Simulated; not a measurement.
# Heat capacity of Ir from its phonons

Iridium (Ir, space group Fm3̄m, No. 225), with a = 3.870 Å. The phonons behind the curve were computed with PBE by density-functional perturbation theory on 4 × 4 × 4 wavevectors (a plane-wave cutoff of 420 eV and 20 × 20 × 20 k-points), at the computed lattice constants.

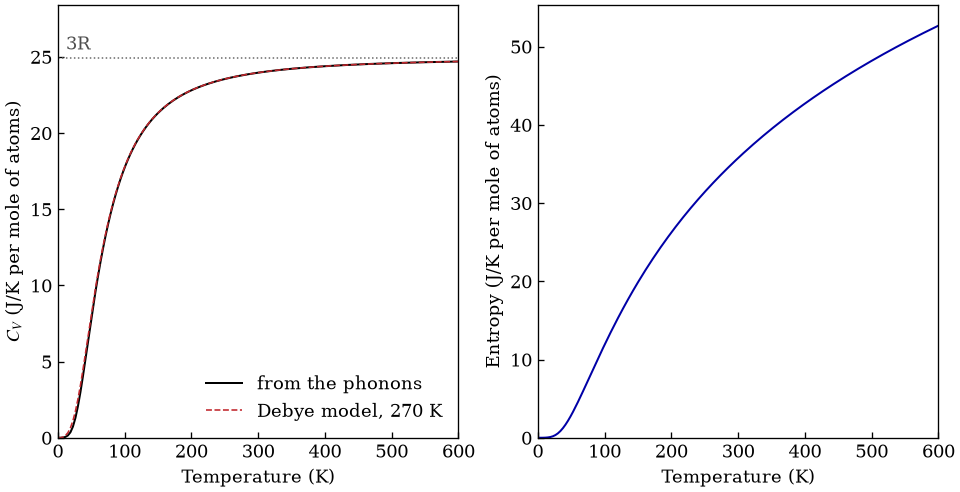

At 300 K the heat capacity is 24.0 J/K per mole of atoms, 96 % of the classical 3R = 24.9. Half of 3R is reached at 68 K and 90 % at 184 K. The highest phonon frequency is 193 cm⁻¹, which corresponds to 277 K: far below that temperature the stiffest modes are hardly excited. The dashed line is a Debye model with 270 K, taken from the second moment of the spectrum. It departs most near 30 K, where it is 0.5 J/K higher than the sum over the computed modes. The vibrational entropy at 300 K is 35.8 J/K per mole of atoms. All of this is harmonic, at constant volume.

Measured cost: 2.1 min on 4 threads of Arm Neoverse V2, shared host (DFPT phonons, PBE, Ir, 1 atom, k-mesh 20×20×20, cutoff 420 eV, q-mesh 4×4×4).
